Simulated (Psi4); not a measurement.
**TPSSh/def2-SVPD run of CH6Ge (methyl germane)**

What is the vertical singlet–triplet gap of CH6Ge (methyl germane) at TPSSh/def2-SVPD? 

The calculation is run with Psi4 1.11.

4 further runs of the same task are left out: 4 that didn't finish.

**What was measured.**

NIST CCCBDB quotes, for the gas: dipole moment 0.64 D.

How close the calculation comes is told below.

### 1 Starting point

The species is CH6Ge (8 atoms), meant as a singlet with charge 0. SMILES: `[CH3][GeH3]`. Geometry: relaxed at PBE0-D4/def2-TZVP.

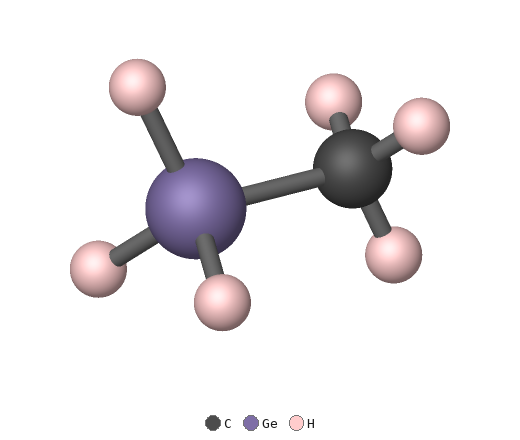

Viewed from a chosen angle; carbon dark grey, germanium purple, hydrogen pink.

### 2 Energy and gradient at TPSSh/def2-SVPD

Input file ch6ge.in:

```
memory 1.6 GB

molecule mol {
  0 1
  C     -0.310900     0.190300    -0.971400
  Ge     0.296900    -0.181900     0.846700
  H     -1.380100     0.404200    -0.976500
  H      0.218800     1.052200    -1.378400
  H     -0.124600    -0.669400    -1.616000
  H      0.030700     1.028200     1.760100
  H      1.807100    -0.479600     0.857700
  H     -0.445700    -1.401200     1.422100
  symmetry c1
  no_reorient
  no_com
}

set {
  basis                def2-SVPD
  puream               true
  e_convergence        1e-09
  d_convergence        1e-08
  scf_type             pk
  dft_radial_points    99
  dft_spherical_points 590
}

gradient('tpssh')
```

Started as:

```console
$ psi4 ch6ge.in ch6ge.out -n 1
```

ch6ge.out:

```text
[...]
  Running in c1 symmetry.
[...]
  Nuclear repulsion =  119.994906959666309
[...]
  Multiplicity = 1
[...]
  Nalpha       = 22
  Nbeta        = 22
[...]
    Number of basis functions: 106
[...]
   @RKS iter   1: -2116.80773677262778   -1.77663e+00   2.38634e-02 ADIIS/DIIS
[...]
   @RKS iter  11: -2118.40334107748822    6.82121e-12   1.91181e-09 DIIS
[...]
    Orbital Energies [Eh]
    ---------------------
    Doubly Occupied:
       1A   -398.417657     2A    -49.556105     3A    -44.061198
       4A    -44.061197     5A    -44.061033     6A    -10.123937
       7A     -6.138871     8A     -4.306899     9A     -4.306898
      10A     -4.306479    11A     -1.141392    12A     -1.141392
      13A     -1.141148    14A     -1.138998    15A     -1.138998
      16A     -0.677145    17A     -0.515916    18A     -0.396947
      19A     -0.396923    20A     -0.317043    21A     -0.317033
      22A     -0.304683
[...]
  @RKS Final Energy: -2118.40334107748822
   => Energetics <=
    Nuclear Repulsion Energy =            119.9949069596663094
    One-Electron Energy =               -3187.8266788731343695
    Two-Electron Energy =                1027.6200125816408217
    DFT Exchange-Correlation Energy =     -78.1915817456610114
    Empirical Dispersion Energy =           0.0000000000000000
    VV10 Nonlocal Energy =                  0.0000000000000000
    Total Energy =                      -2118.4033410774882213
[...]
 Multipole Moments:
 ------------------------------------------------------------------------------------
     Multipole            Electronic (a.u.)      Nuclear  (a.u.)        Total (a.u.)
 ------------------------------------------------------------------------------------
 L = 1.  Multiply by 2.5417464519 to convert [e a0] to [Debye]
 Dipole X            :        -14.7191716           14.6295038           -0.0896678
 Dipole Y            :          9.0208071           -8.9659946            0.0548126
 Dipole Z            :        -40.5854311           40.3173069           -0.2681242
 Magnitude           :                                                    0.2879850
[...]
  -Total Gradient:
     Atom            X                  Y                   Z
    ------   -----------------  -----------------  -----------------
       1       -0.001132005939     0.000728412374    -0.003207324196
       2       -0.000951127256     0.000551222806    -0.002814117044
       3        0.005851872121    -0.001207355485     0.000281200879
       4       -0.002746365830    -0.004667994826     0.002434522368
       5       -0.000911026963     0.004498708251     0.003675225693
       6       -0.000050790697     0.000047541823    -0.000113924407
       7       -0.000020717660     0.000023962071    -0.000127389589
       8       -0.000040047770     0.000024847764    -0.000129734490
[...]
```

It took 38 s on 1 thread of AMD EPYC 9R45 (Zen 5), shared host; peak memory 0.67 GiB.

### 3 The triplet: the energy at UTPSSh/def2-SVPD

Input file input.json:

```json
{
  "schema_name": "qcschema_input",
  "schema_version": 1,
  "molecule": {
    "schema_name": "qcschema_molecule",
    "schema_version": 2,
    "symbols": ["C", "Ge", "H", "H", "H", "H", "H", "H"],
    "geometry": [-0.58751585, 0.35961488, -1.83567996, 0.56105969, -0.34374118, 1.60003111, -2.60801102, 0.7638273, -1.84531756, 0.41347208, 1.98836983, -2.60479849, -0.23545988, -1.26498267, -3.05379742, 0.05801459, 1.9430164, 3.32610695, 3.41492408, -0.90631265, 1.6208181, -0.84225093, -2.64788425, 2.68737952],
    "molecular_charge": 0,
    "molecular_multiplicity": 3,
    "fix_symmetry": "c1"
  },
  "driver": "energy",
  "model": {
    "method": "tpssh",
    "basis": "def2-SVPD"
  },
  "keywords": {
    "reference": "uks",
    "puream": true,
    "e_convergence": 1e-09,
    "d_convergence": 1e-08,
    "scf_type": "pk",
    "dft_radial_points": 99,
    "dft_spherical_points": 590,
    "maxiter": 200,
    "scf_properties": ["QUADRUPOLE", "DIPOLE", "MAYER_INDICES"]
  }
}
```

Started as:

```console
$ psi4 --qcschema input.json -n 1 --memory 1600MB
```

stdout:

```text
[...]
  Running in c1 symmetry.
[...]
  Nuclear repulsion =  119.994906979970438
[...]
  Multiplicity = 3
[...]
  Nalpha       = 23
  Nbeta        = 21
[...]
    Number of basis functions: 106
[...]
   @UKS iter   1: -2116.35213318879050   -1.32102e+00   2.41824e-02 DIIS/ADIIS
[...]
   @UKS iter  23: -2118.11805134801307   -5.18412e-11   9.10199e-09 DIIS
[...]
   @S^2 Observed:                2.003268760E+00
[...]
    Orbital Energies [Eh]
    ---------------------
    Alpha Occupied:
       1A   -398.475687     2A    -49.613110     3A    -44.120192
       4A    -44.117483     5A    -44.117483     6A    -10.210546
       7A     -6.197116     8A     -4.370706     9A     -4.362069
      10A     -4.362068    11A     -1.206009    12A     -1.200464
      13A     -1.200462    14A     -1.193772    15A     -1.193771
      16A     -0.770856    17A     -0.573799    18A     -0.468524
      19A     -0.468501    20A     -0.408244    21A     -0.357400
      22A     -0.357377    23A     -0.055122
    Alpha Virtual:
      24A     -0.014458    25A      0.013260    26A      0.013268
[...]
  @UKS Final Energy: -2118.11805134801307
   => Energetics <=
    Nuclear Repulsion Energy =            119.9949069799704375
    One-Electron Energy =               -3185.0924906666868992
    Two-Electron Energy =                1025.0655316275710902
    DFT Exchange-Correlation Energy =     -78.0859992888675976
    Empirical Dispersion Energy =           0.0000000000000000
    VV10 Nonlocal Energy =                  0.0000000000000000
    Total Energy =                      -2118.1180513480130685
[...]
 Multipole Moments:
 ------------------------------------------------------------------------------------
     Multipole            Electronic (a.u.)      Nuclear  (a.u.)        Total (a.u.)
 ------------------------------------------------------------------------------------
 L = 1.  Multiply by 2.5417464519 to convert [e a0] to [Debye]
 Dipole X            :          1.8265662           -1.9366215           -0.1100553
 Dipole Y            :         -1.1183525            1.1858883            0.0675358
 Dipole Z            :          5.4643151           -5.7931803           -0.3288652
 Magnitude           :                                                    0.3533066
 L = 2.  Multiply by 1.3450342976 to convert [e a0^2] to [Debye ang]
 Quadrupole XX       :        -50.2872701           26.7679389          -23.5193313
 Quadrupole XY       :          6.1098140           -6.1344432           -0.0246292
[...]
```

The result, in JSON:

```text
{
 "driver": "energy",
 "model": {
  "method": "tpssh",
  "basis": "def2-SVPD"
 },
 "success": true,
 "return_result": -2118.118051348013,
 "properties": {
  "calcinfo_nbasis": 106,
  "calcinfo_nmo": 106,
  "calcinfo_nalpha": 23,
  "calcinfo_nbeta": 21,
  "calcinfo_natom": 8,
  "nuclear_repulsion_energy": 119.99490697997044,
  "return_energy": -2118.118051348013,
  "scf_one_electron_energy": -3185.092490666687,
  "scf_two_electron_energy": 1025.065531627571,
  "scf_xc_energy": -78.0859992888676,
  "scf_dipole_moment": [-0.11005529941509451, 0.0675357815875155, -0.3288651921800101],
  "scf_total_energy": -2118.118051348013,
  "scf_iterations": 23
 }
}
```

Run time: 1.8 min. Hardware: 1 thread of AMD EPYC 9R45 (Zen 5), shared host; peak memory 0.67 GiB.

### 4 Results

Level: TPSSh/def2-SVPD.

| quantity | value |
| --- | --- |
| singlet: total energy | -2118.40334 Eh |
| singlet: dipole moment | 0.73 D |
| singlet: HOMO energy | -8.29 eV |
| singlet: LUMO energy | 0.16 eV |
| singlet: HOMO–LUMO gap | 8.45 eV |
| singlet: largest force on an atom | 0.308 eV/Å |
| triplet: total energy | -2118.11805 Eh |
| triplet: dipole moment | 0.90 D |
| triplet: HOMO energy (highest over α and β) | -1.50 eV |
| triplet: ⟨S²⟩ | 2.003 |
| vertical energy of the triplet above the singlet | 7.763 eV |

At this shape the triplet lies 7.76 eV (179 kcal/mol) above the singlet. The largest force (singlet) is 0.31 eV/Å: the shape isn't a stationary point for this species at this level. At TPSSh/def2-SVPD: The measured dipole moment is 0.64 D (NIST CCCBDB); the computed value is 0.09 D (14 %) too high.
